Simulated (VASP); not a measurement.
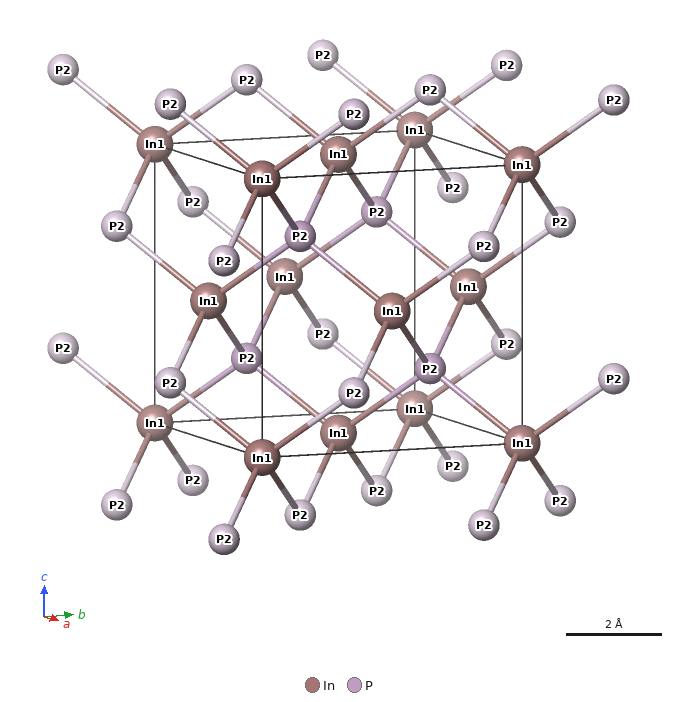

*The structure as given in the input (ball-and-stick view of the cell 4 times as large as that of the calculation, set on its symmetry axes, seen slightly off an axis; neighbours outside the cell are drawn fainter; atoms are numbered from 1 in the order of the input).*

Near neighbours in the crystal (not all of them lie inside the picture): In has 4 P at 2.56 Å; P has 4 In at 2.56 Å.

Single-point calculation at one volume of an equation of state, with input and output: InP

- system: InP (2 atoms in the cell)
- method: Kohn-Sham DFT of a periodic cell, PBE, VASP PAW PBE potentials, hard, no spin polarisation (VASP 6.6.1)

The structure derives from an entry of the Crystallography Open Database. Its volume is 1.03 times that of the source entry. It belongs to a series of runs on one base structure; here: grid = ENCUT=1100 k=3x3x3 ISMEAR=0 SIGMA=0.05 PREC=Accurate EDIFF=1e-07 LREAL=False ADDGRID=False LASPH=True; volume scaled by 1.03.

### OSZICAR
```
N       E                     dE             d eps       ncg     rms          rms(c)
DAV:   1     0.138560404048E+03    0.13856E+03   -0.12937E+04   104   0.260E+03
DAV:   2     0.837660179446E+00   -0.13772E+03   -0.13285E+03   109   0.427E+02
DAV:   3    -0.823351728653E+01   -0.90712E+01   -0.89500E+01   134   0.100E+02
DAV:   4    -0.849850864000E+01   -0.26499E+00   -0.26472E+00   114   0.194E+01
DAV:   5    -0.851596508106E+01   -0.17456E-01   -0.17455E-01   161   0.449E+00    0.498E+00
DAV:   6    -0.804064469273E+01    0.47532E+00   -0.85669E-01   140   0.167E+01    0.276E+00
DAV:   7    -0.801030602152E+01    0.30339E-01   -0.27687E-01   137   0.426E+00    0.894E-01
DAV:   8    -0.801291031743E+01   -0.26043E-02   -0.25443E-02   124   0.226E+00    0.285E-01
DAV:   9    -0.801404705990E+01   -0.11367E-02   -0.40075E-03   145   0.107E+00    0.173E-01
DAV:  10    -0.801435655980E+01   -0.30950E-03   -0.79705E-04   119   0.329E-01    0.516E-02
DAV:  11    -0.801439903055E+01   -0.42471E-04   -0.13692E-04   119   0.116E-01    0.345E-02
DAV:  12    -0.801439690287E+01    0.21277E-05   -0.15111E-05   143   0.361E-02    0.119E-02
DAV:  13    -0.801439807074E+01   -0.11679E-05   -0.37096E-06   114   0.142E-02    0.780E-03
DAV:  14    -0.801439773494E+01    0.33580E-06   -0.87442E-07   163   0.813E-03    0.427E-03
DAV:  15    -0.801439774768E+01   -0.12740E-07   -0.63249E-08    77   0.176E-03
   1 F= -.80143977E+01 E0= -.80143977E+01  d E =-.415592E-11
```

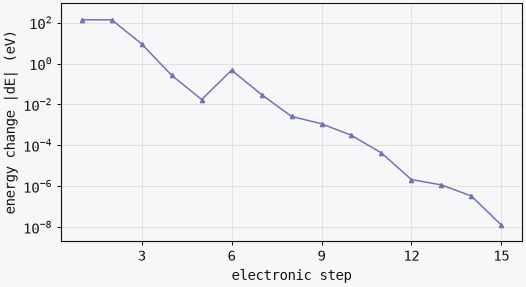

*Convergence of the self-consistent field: energy change |dE| against the electronic step.*

It takes 15 electronic steps. The density is held fixed in the first few steps, and dE rises again when its update begins.

### Parts of OUTCAR
```
EDIFF = 1E-7
   ENCUT = 1100
   GGA = PE
   ISIF = 2
   ISMEAR = 0
   LASPH = T
   LREAL = F
   NELM = 100
   PREC = Accurate

 Found      4 irreducible k-points:

 Following reciprocal coordinates:
            Coordinates               Weight
  0.000000  0.000000  0.000000      1.000000
  0.333333  0.000000  0.000000      8.000000
  0.333333  0.333333  0.000000      6.000000
 -0.333333  0.333333  0.000000     12.000000
   k-points           NKPTS =      4   k-points in BZ     NKDIM =      4   number of bands    NBANDS=     13
   number of dos      NEDOS =    301   number of ions     NIONS =      2
   total plane-waves  NPLWV = 110592
   dimension x,y,z NGX =    48 NGY =   48 NGZ =   48
   dimension x,y,z NGXF=    96 NGYF=   96 NGZF=   96
   ions per type =               1   1
   NGX,Y,Z   is equivalent  to a cutoff of  19.07, 19.07, 19.07 a.u.
   NGXF,Y,Z  is equivalent  to a cutoff of  38.13, 38.13, 38.13 a.u.
 SYSTEM =  unknown system
   PREC   = accura    normal or accurate (medium, high low for compatibility)
   ISTART =      0    job   : 0-new  1-cont  2-samecut
   ICHARG =      2    charge: 1-file 2-atom 10-const
   ISPIN  =      1    spin polarized calculation?
   LNONCOLLINEAR =      F non collinear calculations
   LSORBIT =      F    spin-orbit coupling
   LASPH  =      T    aspherical Exc in radial PAW
   ENCUT  = 1100.0 eV  80.85 Ry    8.99 a.u.  11.32 11.32 11.32*2*pi/ulx,y,z
   NELM   =    100;   NELMIN=  2; NELMDL= -5     # of ELM steps
   EDIFF  = 0.1E-06   stopping-criterion for ELM
   LREAL  =      F    real-space projection
   EDIFFG = 0.1E-05   stopping-criterion for IOM
   NSW    =      0    number of steps for IOM
   IBRION =     -1    ionic relax: 0-MD 1-quasi-New 2-CG
   NFREE  =      0    steps in history (QN), initial steepest desc. (CG)
   ISIF   =      2    stress and relaxation
   ISYM   =      2    0-nonsym 1-usesym 2-fastsym
   POTIM  = 0.5000    time-step for ionic-motion
   TEBEG  =    0.0;   TEEND  =   0.0 temperature during run
   PSTRESS=    0.0 pullay stress
   NELECT =      18.0000    total number of electrons
   NUPDOWN=      -1.0000    fix difference up-down
   EMIN   =  10.00;   EMAX   =-10.00  energy-range for DOS
   EFERMI =   0.00;   METHOD = LEGACY
   ISMEAR =     0;   SIGMA  =   0.05  broadening in eV -4-tet -1-fermi 0-gaus
   EFERMI_NEDOS =   21; number of points for ismear=-14 and -15
   IALGO  =     38    algorithm
   IMIX   =      4    mixing-type and parameters
     AMIX     =   0.40;   BMIX     =  1.00
     AMIX_MAG =   1.60;   BMIX_MAG =  1.00
  volume/ion in A,a.u.               =      25.92       174.93
  Fermi-wavevector in a.u.,A,eV,Ry     =   1.150628  2.174371 18.013357  1.323944
  Thomas-Fermi vector in A             =   2.287291
   LORBIT       =      0    0 simple, 1 ext, 2 COOP (PROOUT), +10 PAW based schemes
   GGA     = PE    functional components
   LHFCALC =     F    Hartree Fock is set to
   AEXX    =    0.0000 exact exchange contribution
   IVDW    =     0    specifies the selected vdW correction
   LEPSILON=     F    determine dielectric tensor
   LRPA    =     F    only Hartree local field effects (RPA)
 non-spin polarized calculation
 Gauss-broadening in eV      SIGMA  =   0.05
  energy-cutoff  :     1100.00
  volume of cell :       51.84
 maximum number of plane-waves:      4304
 NGX is ok and might be reduce to    48
   NGX = 23   NGY = 23   NGZ = 23

 number of electron      18.0000001 magnetization

 Free energy of the ion-electron system (eV)
  ---------------------------------------------------
  ext. energy  EPLUGINS =         0.00000000
  ---------------------------------------------------
  free energy    TOTEN  =        -8.01439775 eV

  energy without entropy =       -8.01439775  energy(sigma->0) =       -8.01439775

 E-fermi :   5.4214     XC(G=0):  -9.1311     alpha+bet :-10.9510

 val. band max:        5.1953432126   @ k =   0.0000   0.0000   0.0000
 cond. band min:       5.7083754744   @ k =   0.0000   0.0000   0.0000
 fundamental gap:      0.5130322618
 Fermi energy:         5.4214027107

 k-point     1 :       0.0000    0.0000    0.0000
  band No.  band energies     occupation
      1      -9.0680      2.00000
      2      -9.0680      2.00000
      3      -9.0680      2.00000
      4      -8.9359      2.00000
      5      -8.9359      2.00000
      6      -6.1374      2.00000
      7       5.1953      2.00000
      8       5.1953      2.00000
      9       5.1953      2.00000
     10       5.7084      0.00000
     11       9.1986      0.00000
     12       9.1986      0.00000
     13       9.1986      0.00000

 k-point     2 :       0.3333    0.0000    0.0000
  band No.  band energies     occupation
      1      -9.1431      2.00000
      2      -9.0395      2.00000
      3      -9.0395      2.00000
      4      -8.9294      2.00000
      5      -8.9294      2.00000
      6      -5.0676      2.00000
      7       0.6831      2.00000
      8       4.4402      2.00000
      9       4.4402      2.00000
     10       6.7210      0.00000
     11       9.9710      0.00000
     12       9.9710      0.00000
     13      11.3517      0.00000

 k-point     3 :       0.3333    0.3333    0.0000
  band No.  band energies     occupation
      1      -9.1922      2.00000
      2      -8.9989      2.00000
      3      -8.9989      2.00000
      4      -8.9679      2.00000
      5      -8.9124      2.00000
      6      -4.7001      2.00000
      7       0.7582      2.00000
      8       3.3514      2.00000
      9       3.3514      2.00000
     10       7.2135      0.00000
     11       7.9690      0.00000
     12      12.6242      0.00000
     13      12.6552      0.00000

 k-point     4 :      -0.3333    0.3333    0.0000
  band No.  band energies     occupation
      1      -9.1883      2.00000
      2      -9.0139      2.00000
      3      -8.9972      2.00000
      4      -8.9477      2.00000
      5      -8.9249      2.00000
      6      -4.0088      2.00000
      7      -0.2246      2.00000
      8       1.9093      2.00000
      9       3.5745      2.00000
     10       7.7422      0.00000
     11      10.1688      0.00000
     12      11.8591      0.00000
     13      12.1963      0.00000

------------------------ aborting loop because EDIFF is reached ----------------------------------------

  FORCE on cell =-STRESS in cart. coord.  units (eV):
  Direction    XX          YY          ZZ          XY          YZ          ZX
  --------------------------------------------------------------------------------------
  -------------------------------------------------------------------------------------
  Total        0.6554234      0.6554234      0.6554234     -0.0000000     -0.0000000      0.0000000
  in kB       20.2553677     20.2553677     20.2553677     -0.0000000     -0.0000000      0.0000000
  external PRESSURE =      20.2553677 kB  Pullay stress =       0.0000000 kB

 VOLUME and BASIS-vectors are now :
 -----------------------------------------------------------------------------
  energy-cutoff  :     1100.00
  volume of cell :       51.84
      direct lattice vectors                 reciprocal lattice vectors
     0.000000000  2.959516739  2.959516739    -0.168946502  0.168946502  0.168946502
     2.959516739  0.000000000  2.959516739     0.168946502 -0.168946502  0.168946502
     2.959516739  2.959516739  0.000000000     0.168946502  0.168946502 -0.168946502

 POSITION                                       TOTAL-FORCE (eV/Angst)
 -----------------------------------------------------------------------------------
      0.00000      0.00000      0.00000        -0.000000      0.000000      0.000000
      4.43928      4.43928      4.43928         0.000000     -0.000000     -0.000000
 -----------------------------------------------------------------------------------
    total drift:                                0.000000      0.000000      0.000000

  FREE ENERGIE OF THE ION-ELECTRON SYSTEM (eV)
  ---------------------------------------------------
  free  energy   TOTEN  =        -8.0143977477 eV

  energy  without entropy=       -8.0143977477  energy(sigma->0) =       -8.01439775
```

### CONTCAR
```
InP
   1.00000000000000
     0.0000000000000000    2.9595167386000001    2.9595167386000001
     2.9595167386000001    0.0000000000000000    2.9595167386000001
     2.9595167386000001    2.9595167386000001    0.0000000000000000
  In              P
     1     1
Direct
     0.0000000000000000    0.0000000000000000    0.0000000000000000
     0.7500000000000000    0.7500000000000000    0.7500000000000000

  0.00000000E+00  0.00000000E+00  0.00000000E+00
  0.00000000E+00  0.00000000E+00  0.00000000E+00
```

This output came from the following input.

### INCAR
```
ADDGRID = F
ALGO = Normal
EDIFF = 1E-7
ENCUT = 1100
GGA = PE
ISIF = 2
ISMEAR = 0
LASPH = T
LCHARG = F
LREAL = F
LWAVE = F
NELM = 100
PREC = Accurate
SIGMA = 0.05
```

### KPOINTS
```
k-points
0
Gamma
  3 3 3
```

### POSCAR
```
InP
1.0
    0.0000000000      2.9595167386      2.9595167386
    2.9595167386      0.0000000000      2.9595167386
    2.9595167386      2.9595167386      0.0000000000
In P
1 1
Direct
    0.0000000000      0.0000000000      0.0000000000
    0.7500000000      0.7500000000      0.7500000000
```

Launched with:
```bash
cat potpaw_PBE.64/In_d/POTCAR potpaw_PBE.64/P_h/POTCAR > POTCAR
mpirun -np 1 vasp_std > vasp.out
```

### Key numbers

- outcome: converged
- space group (tolerance 0.01 Å): F-43m (216)
- electrons treated: 18
- free energy: −8.0144 eV
- Fermi energy: 5.421 eV
- gap on the k-point mesh: 0.51 eV
- pressure: 2.03 GPa
- largest force (length of the vector): under 0.001 eV/Å
- hardware: 1 thread of Intel Xeon (Sapphire Rapids), 64 GiB of memory available, shared host
- wall time: 12 s
- peak memory: 0.3 GiB

Settings chosen away from the usual ones: grid = ENCUT=1100 k=3x3x3 ISMEAR=0 SIGMA=0.05 PREC=Accurate EDIFF=1e-07 LREAL=False ADDGRID=False LASPH=True; volume scaled by 1.03. The settings depart from the standard set-up of this series, which can bear on the numbers.
